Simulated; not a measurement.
# Atoms in NaFeAs

NaFeAs, tetragonal, space group P4/nmm (No. 129), a = 3.867 Å and c = 6.890 Å. This is the relaxed structure, by PBEsol.

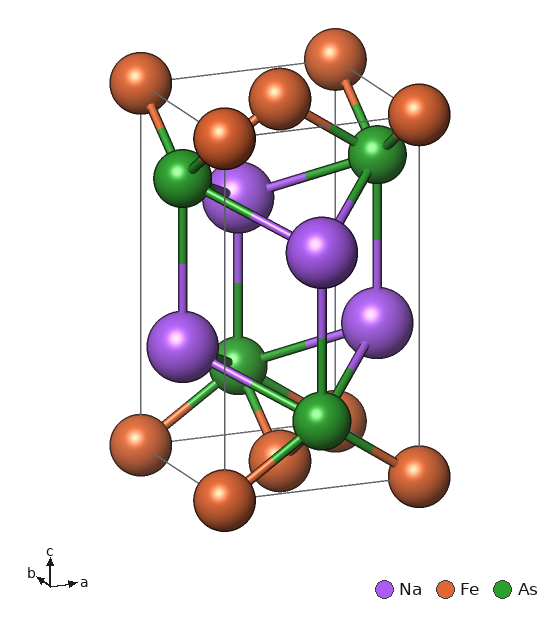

An atom on a face belongs half to this cell, one on an edge a quarter and one at a corner an eighth, since the neighbouring cells share it. That gives:

| element | place | drawn | share of each | atoms |
| --- | --- | --- | --- | --- |
| Na | on a face | 4 | 1/2 | 2 |
| Fe | at a corner | 8 | 1/8 | 1 |
| Fe | on a face | 2 | 1/2 | 1 |
| As | on a face | 4 | 1/2 | 2 |

So the cell holds 2 Na, 2 Fe and 2 As, which is two formula units of NaFeAs.

Its volume is 103.05 Å³ and the atoms in it weigh 307.51 u, so the density is 307.51 × 1.6605 / 103.05 = 4.96 g/cm³.

The run (cell relaxation, PBEsol, spin-polarised, NaFeAs, 6 atoms, k-mesh 12×12×6, cutoff 420 eV) took 5.7 min on 4 threads of AMD EPYC (Zen 3), shared host.
